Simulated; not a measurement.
## Formation energy and levels of the hydrogen interstitial H_i (bond centre, by O) in Al2O3 (R-3c)

Charge states of H_i (bond centre, by O) in Al2O3 (R-3c), set against the band edges. Model: a cell of 80 host atoms with 1 H put in.

Method: place-levels on PBE runs: charge-transition levels and formation energies with image-charge correction and potential alignment at the atomic sites; PAW set soft_1.

The experiments to compare with:

For Al2O3, alpha (corundum) (high-purity reference sample), “Multi-petahertz electron interference in Cr:Al2O3 solid-state material” (2018, pmc:5906618) quotes earlier work: band gap (optical band gap of host from absorption) 8.7 eV [literature value quoted for a high-purity sample; optical absorption edge, temperature …].

**1. Starting point**

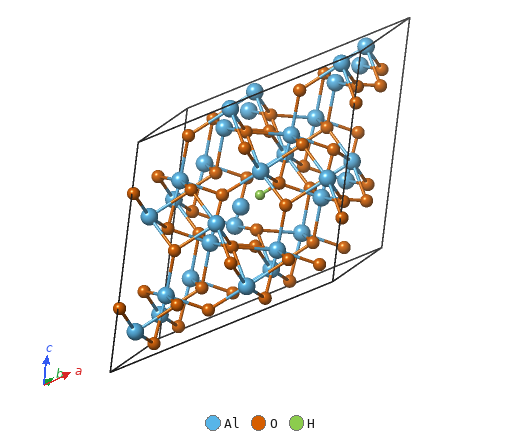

The cell as given, slightly off an axis (aluminium blue, oxygen orange, hydrogen green). Some periodic images of atoms are drawn too.

The cell holds 81 atoms: 32 Al, 48 O and 1 H. Cell: a = 10.361 Å, b = 10.361 Å, c = 10.361 Å, α = 55.3°, β = 55.3°, γ = 55.3°. It derives from Al2O3 (space group R-3c). Nearest the centre at fractional (0.526, 0.352, 0.449): H81 at 0.00 Å, Al2 at 0.94 Å, O49 at 0.94 Å, O18 at 2.15 Å, O47 at 2.21 Å, O20 at 2.25 Å, O26 at 2.25 Å, Al53 at 2.25 Å.

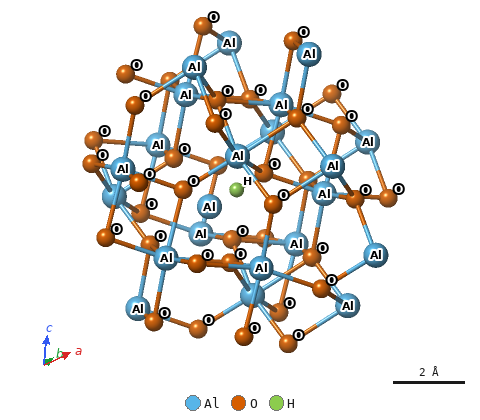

The atoms within 5 Å of the centre.

Known beforehand: the electronic dielectric constant, (3.29, 3.29, 3.26), and the static one, (9.66, 9.66, 11.75), from a response run on this crystal (DFPT, PBEsol) at that run's own cell.

The cell's shortest repeat is 9.6 Å.

**2. Charge states**

A transition level is the Fermi level at which two charge states cost the same, so each charge needs its own total energy, at its own relaxed structure.

Each atom starts 0.05 Å or so off its site in a random direction. Forces are taken at the zone centre alone. The cell holds 1 electron more than the neutral one, with a uniform background that keeps it neutral on the whole.

The sampling was tested on the host first: at the k-points planned (1x1x1 Gamma-centred) its energy lies 0.006 eV an atom from the dense-mesh value, under the bound of 0.02 eV set for this test; that bounds the host's error, not the defect's.

One state's input; the others differ in charge, spin, start and seed, and in occupations where the table says so.

Input file qm1.relax_smeared/input.yaml:

```yaml
crystal:
  lattice:
    - [4.80788353, 2.77583285, 8.7484142]
    - [-4.80788353, 2.77583285, 8.7484142]
    - [0.0, -5.5516657, 8.7484142]
  atoms:
    - { symbol: Al, position: [0.32394385, 0.32394385, 0.32394385] }
    - { symbol: Al, position: [0.42605615, 0.42605615, 0.42605615] }
[... 8 atom lines left out ...]
    - { symbol: Al, position: [0.32394385, 0.32394385, 0.82394385] }
[... 4 atom lines left out ...]
    - { symbol: O, position: [0.47192543, 0.125, 0.77807457] }
[... 1 atom line left out ...]
    - { symbol: O, position: [0.375, 0.22192543, 0.52807457] }
[... 1 atom line left out ...]
    - { symbol: O, position: [0.27807457, 0.47192543, 0.625] }
[... 4 atom lines left out ...]
    - { symbol: O, position: [0.22192543, 0.52807457, 0.375] }
    - { symbol: O, position: [0.47192543, 0.625, 0.27807457] }
[... 14 atom lines left out ...]
    - { symbol: Al, position: [0.82394385, 0.32394385, 0.32394385] }
[... 3 atom lines left out ...]
    - { symbol: O, position: [0.72192543, 0.02807457, 0.375] }
[... 1 atom line left out ...]
    - { symbol: O, position: [0.52807457, 0.375, 0.22192543] }
[... 1 atom line left out ...]
    - { symbol: O, position: [0.625, 0.27807457, 0.47192543] }
    - { symbol: O, position: [0.77807457, 0.47192543, 0.125] }
[... 2 atom lines left out ...]
    - { symbol: Al, position: [0.57394385, 0.07394385, 0.57394385] }
    - { symbol: Al, position: [0.67605615, 0.17605615, 0.67605615] }
[... 2 atom lines left out ...]
    - { symbol: O, position: [0.52807457, 0.375, 0.72192543] }
[... 5 atom lines left out ...]
    - { symbol: Al, position: [0.57394385, 0.57394385, 0.07394385] }
[... 1 atom line left out ...]
    - { symbol: O, position: [0.72192543, 0.52807457, 0.375] }
[... 14 atom lines left out ...]
    - { symbol: O, position: [0.77807457, 0.97192543, 0.625] }
    - { symbol: H, position: [0.525524, 0.35206, 0.448988] }
  host:
    repeats: [2, 2, 2]
    atoms:
      - { symbol: Al, position: [0.64788771, 0.64788771, 0.64788771] }
      - { symbol: Al, position: [0.85211229, 0.85211229, 0.85211229] }
      # ... 8 more atoms of the perfect host
total_charge: -1
basis:
  ecutwfc: 420
  xc_grid: 2
hamiltonian:
  xc: pbe
  pseudopotentials: { kind: paw, paw: { folder: soft_1 } }
kpoints:
  mp_grid: { grid: [1, 1, 1] }
scf:
  occupations: { method: fermi_dirac, width: 0.01 }
  max_iter: 80
output:
  forces: true
  charged_corrections:
    epsilon: [3.29, 3.29, 3.26]
    static_epsilon: [9.66, 9.66, 11.75]
    defect_position: [0.525524, 0.35206, 0.448988]
relax:
  f_tol: 0.01
  max_steps: 80
  random_displacement: { amplitude: 0.05, seed: 3669 }
checkpoint:
  write: "../qm1.relax_smeared.run"
  compress: false
  write_wavefunctions: true
  write_every: 100000
```

Run with:

```console
$ dft run input.yaml --threads 4 --pin off --max-ram 7536MiB --backend cpu --events-out ev --progress --plain --runs-dir out
```

The run of this state that the levels use, under PBE:

Input file qm1.point/input.yaml:

```yaml
crystal:
  checkpoint: "../qm1.relax_smeared.run"
  host: checkpoint
total_charge: -1
basis:
  ecutwfc: 420
  xc_grid: 2
hamiltonian:
  xc: pbe
  pseudopotentials: { kind: paw, paw: { folder: soft_1 } }
kpoints:
  mp_grid: { grid: [1, 1, 1] }
scf:
  occupations: { method: fermi_dirac, width: 0.01 }
  max_iter: 80
output:
  forces: true
  eigenvalues: true
  charged_corrections:
    epsilon: [3.29, 3.29, 3.26]
    static_epsilon: [9.66, 9.66, 11.75]
    defect_position: [0.525524, 0.35206, 0.448988]
  eigenstates: { localisation: true }
  populations: true
  band_densities: [{ bands: [v1, v1] }, { bands: [c1, c1] }]
  write_density: true
  write_potential: true
  volumetric_format: npy
  elf: true
checkpoint:
  read: "../qm1.relax_smeared.run"
  write: "../qm1.point.run"
  compress: false
  write_wavefunctions: false
  write_every: 100000
```

Relaxations under PBE at the zone centre alone; times on 4 threads of Arm Neoverse V2, shared host:

```
charge  moment (μB)  occupations    outcome  steps  largest displacement against the far atoms (Å)  time
    −1            0  fermi-dirac  converged     15                                            1.73  54 s
    +1            0  fermi-dirac  converged     14                                            1.29  50 s
```

Single points under PBE at the zone centre alone; times on 4 threads of Arm Neoverse V2, shared host:

```
charge  moment (μB)  occupations    outcome   time
    −1            0  fermi-dirac  converged  3.8 s
    +1            0  fermi-dirac  converged  3.9 s
```

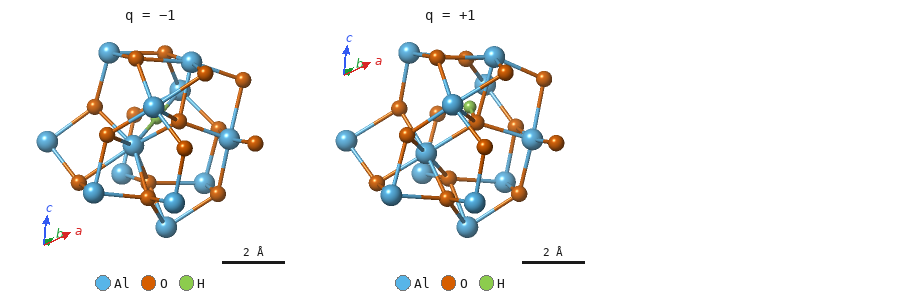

The structures near the centre after relaxation with PBE, by charge.

Distances (Å) from H81 to the nearest atoms after relaxation with PBE:

```
charge  moment (μB)       1.       2.       3.       4.      5.      6.
    −1            0  Al 1.67  Al 1.67   O 2.15   O 2.15  O 2.15  O 2.15
    +1            0   O 1.01   O 1.72  Al 2.05  Al 2.13  O 2.17  O 2.32
```

**3. Placing the levels, PBE**

A charged cell interacts with its images and the background, and its potential has another zero than the host's. place-levels removes the first by a point-charge model, screened by the static dielectric constant since the ions have relaxed around the charge, and the second by comparing potentials at atoms far from the defect.

The host is a run of the defect-free crystal in the same cutoffs, grids and k-points, so that basis and sampling errors cancel in part in the differences. The host is run in a cell of 10 atoms on a matching mesh. Its band edges are searched through the zone by a band path, so the gap is smaller than, or equal to, that on the mesh. Chemical potentials are energies per atom of H (H2 molecule), run with the same functional and cutoff.

Input file levels.point.yaml:

```yaml
host:
  run: host.point.run
states: [qm1.point.run, qp1.point.run]
geometry_from:
  qm1.point.run: qm1.relax_smeared.run
  qp1.point.run: qp1.relax_smeared.run
  host.point.run: host.relax.run
chemical_potentials:
  H:
    energy: -15.871965
    dataset: "<sha256 of the dataset>"
epsilon: [3.29, 3.29, 3.26]
static_epsilon: [9.66, 9.66, 11.75]
vertical:
  - { from: qm1.point.run, to: qm1.point_neutral.run }
  - { from: qp1.point.run, to: qp1.point_neutral.run }
```

Run with:

```console
$ dft place-levels levels.point.yaml -- --threads 4 --pin off --max-ram 7536MiB
```

Numbers of over 12 decimals in the logs are rounded to 6 here.

Log:

```text
[... repeated set-up lines and file paths are left out, and long positions are rounded to six places ...]
(+1/-1) 4.162 eV above the valence edge, 1.689 eV under the conduction edge
formation energy of charge +1: -1.221 eV with the Fermi level at the valence edge
formation energy of charge -1: +7.102 eV with the Fermi level at the valence edge
vertical -1 to 0: no energy, since no alignment is typed
  the change from vertical[0].from (qm1.point.run) to vertical[0].to (qm1.point_neutral.run): by its potential at epsilon [3.29, 3.29, 3.26] it stands at 0.500 0.498 0.500, with an rms radius of about 1.7 Å (1.0 1.0 1.0 Å across the planes of the cell's [...]
vertical +1 to 0: no energy, since no alignment is typed
  the change from vertical[1].from (qp1.point.run) to vertical[1].to (qp1.point_neutral.run): by its potential at epsilon [3.29, 3.29, 3.26] it stands at 0.591 0.270 0.569, with an rms radius of about 5.5 Å (3.2 3.2 3.2 Å across the planes of the cell's [...]
  edges by pbe, gap 5.851 eV; the host is sampled to repeats of 9.62 Å
  the defect's cells are sampled to repeats of 9.62 Å, like sampling
  charge +1: -44581.2396 eV with its correction of +0.237 eV, at epsilon [9.66, 9.66, 11.75], aligned at sites: +0.0097 eV, mean over 28 atomic sites at or beyond 4.81 Å from the defect at [0.5255, 0.3521, 0.4490], with +0.000000 for the charge's moments and [...]
  charge -1: -44558.2381 eV with its correction of +0.126 eV, at epsilon [9.66, 9.66, 11.75], aligned at sites: +0.1007 eV, mean over 28 atomic sites at or beyond 4.81 Å from the defect at [0.5255, 0.3521, 0.4490], with -0.004803 for the charge's moments and [...]
  of states[1] (qp1.point.run): it parts from the run at its places by a charge that spreads by about 3.2 Å along one vector (1.4 Å or more is wide), by its potential at epsilon [3.29, 3.29, 3.26], taken for that of held ions (one typed too small widens it), [...]
  of states[0] (qm1.point.run): its only k-point is the zone centre, where a defect's energies can be off by tenths of an eV or more: see "From the zone centre to a mesh" in the quickstart; [...]
  of vertical[0].from (qm1.point.run): its only k-point is the zone centre, where a defect's energies can be off by tenths of an eV or more: see "From the zone centre to a mesh" in the quickstart; [...]
  of vertical[0].to (qm1.point_neutral.run): its only k-point is the zone centre, where a defect's energies can be off by tenths of an eV or more: see "From the zone centre to a mesh" in the quickstart; [...]
  of vertical[1].from (qp1.point.run): its only k-point is the zone centre, where a defect's energies can be off by tenths of an eV or more: see "From the zone centre to a mesh" in the quickstart; [...]
  of vertical[1].to (qp1.point_neutral.run): its only k-point is the zone centre, where a defect's energies can be off by tenths of an eV or more: see "From the zone centre to a mesh" in the quickstart; [...]
```

It took 0.22 s on 4 threads of Arm Neoverse V2, shared host.

Levels between the charges placed, in eV above the valence top:

```
     gap (eV)  (+1/−1)
PBE      5.85     4.16
```

Corrections by state:

```
charge  moment (μB)  image terms and alignment (eV)  band filling (eV)                                ε used  over the lowest of its charge, as the program ranks them, band filling apart (eV)
    +1          0.0                           0.237                  -  principal values (9.66, 9.66, 11.75)                                                                              0.000
    −1          0.0                           0.126                  -  principal values (9.66, 9.66, 11.75)                                                                              0.000
```

The charged structures listed were also run neutral, and place-levels reads from each pair, by the potential or the spins, how wide the charge is by which they differ; that can be the carrier of either run.

```
charge  rms radius (Å)  spread where it is widest against the cell (Å)  wide from (Å)  reading
    +1             5.5                                            3.16           1.37     wide
    −1             1.7                                            0.97           1.37   narrow
```

The neutral runs of these pairs need not share the spin of the lowest neutral state, and very wide values only mean spread over the cell.

From the program's caveats on the states, each cut to its opening words:

- charge +1: it parts from the run at its places by a charge that spreads by about 3.2 Å along one vector (1.4 Å or more is wide), by its potential at epsilon [3.29, 3.29, [...]
- charge +1, −1: its only k-point is the zone centre, where a defect's energies can be off by tenths of an eV or more
- charge +1: its displacements don't fall off away from the defect: farther atoms stand 0.012 Å off the host's places
- charge −1: the far atoms show a dipole or second moment of the defect's charge, for which the correction takes or leaves out 0.122 eV: further moments aren't read, and [...]
- charge −1: its displacements don't fall off away from the defect: farther atoms stand 0.025 Å off the host's places

Chemical potentials of the elements' reference phases, run alike. Formation energy by charge state (elemental references; gap 5.85 eV):

```
charge  at valence top (eV)  at conduction bottom (eV)  correction included (eV)
    +1                -1.22                       4.63                      0.24
    −1                 7.10                       1.25                      0.13
```

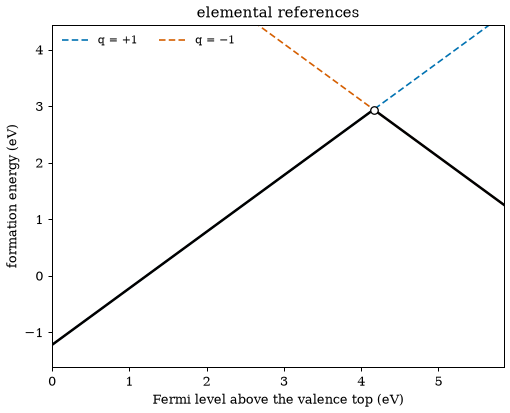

Formation energy against Fermi level; the thick line follows the lowest charge state and circles mark the transition levels.

The charge transition levels (eV, zero at the valence-band top of the host):

```
                         conduction bottom  valence top
H_i (bond centre, by O)               5.85         0.00
```

```
                           level  energy (eV)
H_i (bond centre, by O)  (+1/−1)         4.16
```

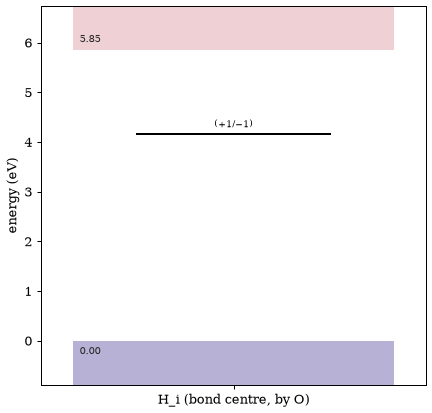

Charge transition levels. Shaded: valence and conduction bands.

**4. Outcome**

```
gap of the host                                                             : 5.85 eV (PBE)
level (plus 1/minus 1)                                                      : 4.16 eV above the valence top
lowest of the charges placed, just above the valence top (0.02 eV)          : +1
lowest of the charges placed, just below the conduction bottom (0.02 eV)    : −1
lowest formation energy at mid-gap of the charges run, elemental references : 1.70 eV
```

**Reading.** Of the charges placed (−1 and +1), the lowest changes at 4.16 eV (+1/−1) above the valence top, in a gap of 5.85 eV. Charge 0 is missing from the list. Charges above +1 and below −1 were not placed, so these runs say nothing of levels that involve them. States placed: +1 at 0 μB; −1 at 0 μB. Other spin states or structures, where not listed, weren't placed. At charge −1 and +1 the atom put in ends up to 1.7 Å from its starting place, so the name tells the start alone and the levels can join different sites. H is taken at its element; compounds, which aren't counted here, bound the chemical potentials and would shift these formation energies. Limits: sampling at the zone centre alone can move energies of charged and open-shell states by tenths of an eV or more in cells of this size; PBE makes the gap too small and tends to spread out bound carriers; where a gas molecule sets a chemical potential or the host's formation energy, its binding is uncorrected.

Computed beside measured:

| quantity | measured | PBE |
| --- | --- | --- |
| band gap (least gap of the host; the measured gap is an optical one, which needn't be the least gap) (eV) | 8.7 | 5.85 (-2.85 eV) |

Measured values from pmc:5906618 (2018).

**Verdict.** The band gap is off by -2.85 eV: a clear miss. Local and semilocal functionals usually give gaps below the measured ones. An optical gap can lie under the band gap by the exciton's binding. Zero-point and thermal motion shift the measured gap.

[Logs are printed without paths, hosts, clocks, repeated set-up lines and the standing remarks that a program may print on its own settings, such as how far it seeks lower states.]

[Hosts, paths, dates, database ids (printed as entryN), source tags and the programs' standing remarks are cut or masked in the printed files.]

[Where a table of states has a column of steps, it counts the stored structures, which are thinned; the runs took as many ionic steps or more.]

[A defect's name tells the site on which it was built; relaxed atoms can leave that site.]

[For some hosts the program warned that the k-mesh of the response run may be too coarse for force constants and the static dielectric constant; such warnings are not shown here.]
